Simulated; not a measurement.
# Molecular dynamics of C2H4Br2 (part 1 of 2)

- system: C2H4Br2
- method: RKS revPBE-d3bj/6-31G*

The geometry comes from this level: PBE0-D4/def2-TZVP. Figures and captions count atoms from 1; the log counts them from 0 in places.

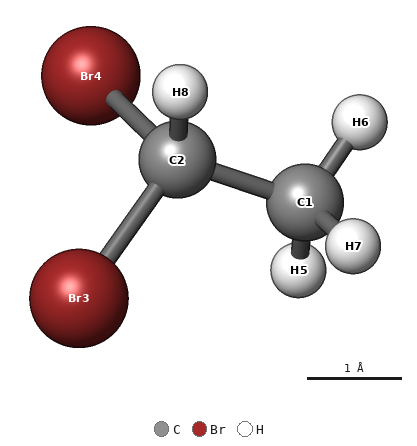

The structure as given in the input (ball-and-stick view, seen at a tilt; atoms are numbered from 1 in the order of the input).

**The input**
```yaml
crystal:
  periodic: [false, false, false]
  atoms:
    - {symbol: C, position_ang: [0.199355, 0.818386, 0.014470]}
    - {symbol: C, position_ang: [-0.175826, -0.630564, 0.141510]}
    - {symbol: Br, position_ang: [1.284383, -1.778933, -0.417615]}
    - {symbol: Br, position_ang: [-1.787354, -1.022768, -0.864841]}
    - {symbol: H, position_ang: [0.413656, 1.075357, -1.022934]}
    - {symbol: H, position_ang: [-0.623521, 1.442667, 0.369102]}
    - {symbol: H, position_ang: [1.086445, 1.021736, 0.618072]}
    - {symbol: H, position_ang: [-0.397136, -0.925870, 1.162237]}
basis:
  gaussian: {orbitals: "6-31G*"}
hamiltonian: {xc: {name: revPBE}, dispersion: d3bj}
md: {timestep: 1 fs, n_steps: 50, ensemble: nvt_nose_hoover, temperature: 1000, initial_velocities: maxwell_boltzmann, seed: 858}
```

Run on 4 threads of Arm Neoverse V2, 23 GiB of memory available, shared host.

Launched with:
```bash
dft run in.yaml --threads 4 --pin off --events-out ev --progress --plain --max-ram 10444MiB
```

**What the program printed**
```
Functional definition: revPBE
  name "revPBE"
  cite "Zhang & Yang, Phys. Rev. Lett. 80, 890 (1998) doi:10.1103/PhysRevLett.80.890"
  cite "Perdew, Burke & Ernzerhof, Phys. Rev. Lett. 77, 3865 (1996) doi:10.1103/PhysRevLett.77.3865"
  parameter kappa = 1.245
  parameter beta = 0.06672455060314922
  exchange = pbe_x(kappa = kappa, mu = beta*pi^2/3)
  correlation = pbe_c(beta = beta)
1218 factors; their error is unknown
mean field evaluation 1: about -142198.4502 eV, gradient 4.5e1 eV
mean field evaluation 2: about -142189.4820 eV, gradient 7.2e1 eV
mean field evaluation 4: about -142203.1631 eV, gradient 4.3e0 eV
mean field evaluation 8: about -142203.2085 eV, gradient 3.9e-2 eV
mean field evaluation 16: about -142203.1558 eV, gradient 7.9e-5 eV
mean field -142203.15580811 eV, -5225.8695871870 hartree, gradient 2.8e-5 eV, S^2 0.000000; 0 other end points of the search recorded, 0 dependent functions left out
the calculation of the forces begins
reference -142203.15584159 eV, -5225.8695884176 hartree; 43, 43 occupied and 65, 65 virtual orbitals, 1218 factors
md step     0: t =     0.00 fs  T =  1000.0 K  F+E_penalty+E_count = -142203.67020844 eV  E_kin = 0.775560 eV  conserved = -142202.89464845 eV  (27 SCF iters)
these checks for a lower state are left out or cut short: starts, cluster_reference, orbital_swaps, neighbouring_geometries, increment
1218 factors; their error is unknown
mean field -142203.04083850 eV, -5225.8653621319 hartree, gradient 8.0e-6 eV, S^2 0.000000; 0 other end points of the search recorded, 0 dependent functions left out
the calculation of the forces begins
reference -142203.04087201 eV, -5225.8653633633 hartree; 43, 43 occupied and 65, 65 virtual orbitals, 1218 factors
md step     1: t =     1.00 fs  T =   861.9 K  F+E_penalty+E_count = -142203.55529722 eV  E_kin = 0.668456 eV  conserved = -142202.88684340 eV  (30 SCF iters, 3 dispersion substeps)
[... from here on the SCF iterations and repeated set-up lines of each step are left out, up to the last step ...]
md step     2: t =     2.00 fs  T =   617.7 K  F+E_penalty+E_count = -142203.35161369 eV  E_kin = 0.479102 eV  conserved = -142202.87253251 eV  (30 SCF iters, 3 dispersion substeps)
md step     3: t =     3.00 fs  T =   498.8 K  F+E_penalty+E_count = -142203.26070935 eV  E_kin = 0.386818 eV  conserved = -142202.87395690 eV  (31 SCF iters, 3 dispersion substeps)
md step     4: t =     4.00 fs  T =   504.1 K  F+E_penalty+E_count = -142203.27300028 eV  E_kin = 0.390926 eV  conserved = -142202.88221916 eV  (31 SCF iters, 3 dispersion substeps)
md step     5: t =     5.00 fs  T =   494.8 K  F+E_penalty+E_count = -142203.26701233 eV  E_kin = 0.383714 eV  conserved = -142202.88356077 eV  (31 SCF iters, 3 dispersion substeps)
md step     6: t =     6.00 fs  T =   418.3 K  F+E_penalty+E_count = -142203.20597194 eV  E_kin = 0.324392 eV  conserved = -142202.88198564 eV  (31 SCF iters, 3 dispersion substeps)
md step     7: t =     7.00 fs  T =   304.2 K  F+E_penalty+E_count = -142203.11349706 eV  E_kin = 0.235891 eV  conserved = -142202.87815726 eV  (30 SCF iters, 3 dispersion substeps)
md step     8: t =     8.00 fs  T =   246.0 K  F+E_penalty+E_count = -142203.06057045 eV  E_kin = 0.190795 eV  conserved = -142202.87046756 eV  (31 SCF iters, 3 dispersion substeps)
md step     9: t =     9.00 fs  T =   371.3 K  F+E_penalty+E_count = -142203.15860501 eV  E_kin = 0.287996 eV  conserved = -142202.87149637 eV  (31 SCF iters, 3 dispersion substeps)
md step    10: t =    10.00 fs  T =   642.5 K  F+E_penalty+E_count = -142203.38348526 eV  E_kin = 0.498281 eV  conserved = -142202.88646079 eV  (31 SCF iters, 3 dispersion substeps)
md step    11: t =    11.00 fs  T =   811.9 K  F+E_penalty+E_count = -142203.52302967 eV  E_kin = 0.629693 eV  conserved = -142202.89516275 eV  (30 SCF iters, 3 dispersion substeps)
md step    12: t =    12.00 fs  T =   740.5 K  F+E_penalty+E_count = -142203.45683219 eV  E_kin = 0.574287 eV  conserved = -142202.88500331 eV  (30 SCF iters, 3 dispersion substeps)
md step    13: t =    13.00 fs  T =   601.8 K  F+E_penalty+E_count = -142203.33468566 eV  E_kin = 0.466737 eV  conserved = -142202.87098218 eV  (31 SCF iters, 3 dispersion substeps)
md step    14: t =    14.00 fs  T =   618.2 K  F+E_penalty+E_count = -142203.35168759 eV  E_kin = 0.479421 eV  conserved = -142202.87586101 eV  (30 SCF iters, 3 dispersion substeps)
md step    15: t =    15.00 fs  T =   732.6 K  F+E_penalty+E_count = -142203.44933943 eV  E_kin = 0.568179 eV  conserved = -142202.88541495 eV  (30 SCF iters, 3 dispersion substeps)
md step    16: t =    16.00 fs  T =   772.1 K  F+E_penalty+E_count = -142203.48082396 eV  E_kin = 0.598815 eV  conserved = -142202.88703259 eV  (30 SCF iters, 3 dispersion substeps)
md step    17: t =    17.00 fs  T =   676.8 K  F+E_penalty+E_count = -142203.40393421 eV  E_kin = 0.524893 eV  conserved = -142202.88483279 eV  (47 SCF iters, 3 dispersion substeps)
md step    18: t =    18.00 fs  T =   490.8 K  F+E_penalty+E_count = -142203.25298404 eV  E_kin = 0.380683 eV  conserved = -142202.87874203 eV  (30 SCF iters, 3 dispersion substeps)
md step    19: t =    19.00 fs  T =   342.7 K  F+E_penalty+E_count = -142203.12920321 eV  E_kin = 0.265806 eV  conserved = -142202.87033413 eV  (30 SCF iters, 3 dispersion substeps)
md step    20: t =    20.00 fs  T =   368.0 K  F+E_penalty+E_count = -142203.15125089 eV  E_kin = 0.285401 eV  conserved = -142202.87324815 eV  (30 SCF iters, 3 dispersion substeps)
md step    21: t =    21.00 fs  T =   509.5 K  F+E_penalty+E_count = -142203.27346511 eV  E_kin = 0.395152 eV  conserved = -142202.88632461 eV  (30 SCF iters, 3 dispersion substeps)
md step    22: t =    22.00 fs  T =   549.0 K  F+E_penalty+E_count = -142203.30850008 eV  E_kin = 0.425814 eV  conserved = -142202.89147846 eV  (29 SCF iters, 3 dispersion substeps)
md step    23: t =    23.00 fs  T =   400.6 K  F+E_penalty+E_count = -142203.18257157 eV  E_kin = 0.310673 eV  conserved = -142202.88142639 eV  (30 SCF iters, 3 dispersion substeps)
md step    24: t =    24.00 fs  T =   240.0 K  F+E_penalty+E_count = -142203.04487448 eV  E_kin = 0.186110 eV  conserved = -142202.86881771 eV  (30 SCF iters, 3 dispersion substeps)
md step    25: t =    25.00 fs  T =   268.3 K  F+E_penalty+E_count = -142203.07124259 eV  E_kin = 0.208070 eV  conserved = -142202.87367514 eV  (31 SCF iters, 3 dispersion substeps)
md step    26: t =    26.00 fs  T =   423.3 K  F+E_penalty+E_count = -142203.20084959 eV  E_kin = 0.328314 eV  conserved = -142202.88369159 eV  (30 SCF iters, 3 dispersion substeps)
md step    27: t =    27.00 fs  T =   527.8 K  F+E_penalty+E_count = -142203.28244166 eV  E_kin = 0.409375 eV  conserved = -142202.88516374 eV  (29 SCF iters, 3 dispersion substeps)
md step    28: t =    28.00 fs  T =   524.5 K  F+E_penalty+E_count = -142203.27606595 eV  E_kin = 0.406815 eV  conserved = -142202.88243039 eV  (30 SCF iters, 3 dispersion substeps)
md step    29: t =    29.00 fs  T =   462.6 K  F+E_penalty+E_count = -142203.22175404 eV  E_kin = 0.358751 eV  conserved = -142202.87723722 eV  (31 SCF iters, 3 dispersion substeps)
md step    30: t =    30.00 fs  T =   448.4 K  F+E_penalty+E_count = -142203.20407192 eV  E_kin = 0.347733 eV  conserved = -142202.87158755 eV  (31 SCF iters, 3 dispersion substeps)
md step    31: t =    31.00 fs  T =   571.6 K  F+E_penalty+E_count = -142203.30205473 eV  E_kin = 0.443317 eV  conserved = -142202.87516867 eV  (31 SCF iters, 3 dispersion substeps)
md step    32: t =    32.00 fs  T =   762.2 K  F+E_penalty+E_count = -142203.45977641 eV  E_kin = 0.591098 eV  conserved = -142202.88670240 eV  (31 SCF iters, 3 dispersion substeps)
md step    33: t =    33.00 fs  T =   824.5 K  F+E_penalty+E_count = -142203.51132263 eV  E_kin = 0.639460 eV  conserved = -142202.89181699 eV  (31 SCF iters, 3 dispersion substeps)
md step    34: t =    34.00 fs  T =   676.1 K  F+E_penalty+E_count = -142203.38574193 eV  E_kin = 0.524373 eV  conserved = -142202.88317826 eV  (31 SCF iters, 3 dispersion substeps)
md step    35: t =    35.00 fs  T =   471.6 K  F+E_penalty+E_count = -142203.21335704 eV  E_kin = 0.365771 eV  conserved = -142202.87084521 eV  (31 SCF iters, 3 dispersion substeps)
md step    36: t =    36.00 fs  T =   407.9 K  F+E_penalty+E_count = -142203.16613349 eV  E_kin = 0.316324 eV  conserved = -142202.87421993 eV  (31 SCF iters, 3 dispersion substeps)
md step    37: t =    37.00 fs  T =   446.9 K  F+E_penalty+E_count = -142203.20450540 eV  E_kin = 0.346630 eV  conserved = -142202.88344680 eV  (31 SCF iters, 3 dispersion substeps)
md step    38: t =    38.00 fs  T =   431.7 K  F+E_penalty+E_count = -142203.19265088 eV  E_kin = 0.334808 eV  conserved = -142202.88464989 eV  (31 SCF iters, 3 dispersion substeps)
md step    39: t =    39.00 fs  T =   320.1 K  F+E_penalty+E_count = -142203.10035862 eV  E_kin = 0.248278 eV  conserved = -142202.87998061 eV  (31 SCF iters, 3 dispersion substeps)
md step    40: t =    40.00 fs  T =   202.7 K  F+E_penalty+E_count = -142203.00037848 eV  E_kin = 0.157196 eV  conserved = -142202.87187186 eV  (31 SCF iters, 3 dispersion substeps)
md step    41: t =    41.00 fs  T =   228.9 K  F+E_penalty+E_count = -142203.01649226 eV  E_kin = 0.177523 eV  conserved = -142202.86834051 eV  (31 SCF iters, 3 dispersion substeps)
md step    42: t =    42.00 fs  T =   448.6 K  F+E_penalty+E_count = -142203.19494795 eV  E_kin = 0.347896 eV  conserved = -142202.87753841 eV  (32 SCF iters, 3 dispersion substeps)
md step    43: t =    43.00 fs  T =   704.3 K  F+E_penalty+E_count = -142203.40243257 eV  E_kin = 0.546213 eV  conserved = -142202.88865657 eV  (31 SCF iters, 3 dispersion substeps)
md step    44: t =    44.00 fs  T =   801.0 K  F+E_penalty+E_count = -142203.47526757 eV  E_kin = 0.621185 eV  conserved = -142202.88910943 eV  (31 SCF iters, 3 dispersion substeps)
md step    45: t =    45.00 fs  T =   731.2 K  F+E_penalty+E_count = -142203.40802231 eV  E_kin = 0.567119 eV  conserved = -142202.87860237 eV  (30 SCF iters, 3 dispersion substeps)
md step    46: t =    46.00 fs  T =   674.6 K  F+E_penalty+E_count = -142203.35430978 eV  E_kin = 0.523193 eV  conserved = -142202.87130428 eV  (31 SCF iters, 3 dispersion substeps)
md step    47: t =    47.00 fs  T =   743.3 K  F+E_penalty+E_count = -142203.41339672 eV  E_kin = 0.576459 eV  conserved = -142202.87967857 eV  (31 SCF iters, 3 dispersion substeps)
md step    48: t =    48.00 fs  T =   813.4 K  F+E_penalty+E_count = -142203.47283220 eV  E_kin = 0.630824 eV  conserved = -142202.88759365 eV  (47 SCF iters, 3 dispersion substeps)
md step    49: t =    49.00 fs  T =   738.5 K  F+E_penalty+E_count = -142203.40998747 eV  E_kin = 0.572782 eV  conserved = -142202.88566048 eV  (30 SCF iters, 3 dispersion substeps)
these checks for a lower state are left out or cut short: starts, cluster_reference, orbital_swaps, neighbouring_geometries, increment
1218 factors; their error is unknown
mean field -142202.75015875 eV, -5225.8546798483 hartree, gradient 1.2e-5 eV, S^2 0.000000; 0 other end points of the search recorded, 0 dependent functions left out
the calculation of the forces begins
reference -142202.75019288 eV, -5225.8546811025 hartree; 43, 43 occupied and 65, 65 virtual orbitals, 1218 factors
1218 factors; their error is unknown
mean field evaluation 416: about -142202.8059 eV, gradient 3.2e-1 eV
mean field -142202.75015875 eV, -5225.8546798483 hartree, gradient 1.2e-5 eV, S^2 0.000000; 1 other end points of the search recorded, 0 dependent functions left out
the calculation of the forces begins
reference -142202.75019289 eV, -5225.8546811025 hartree; 43, 43 occupied and 65, 65 virtual orbitals, 1218 factors
md step    50: t =    50.00 fs  T =   536.0 K  F+E_penalty+E_count = -142203.24317877 eV  E_kin = 0.415723 eV  conserved = -142202.87830322 eV  (47 SCF iters, 3 dispersion substeps)
```

The run behind this (8 atoms in its input) needed 52 s on 4 threads of Arm Neoverse V2. The machine was shared with other jobs. The program was a development build.
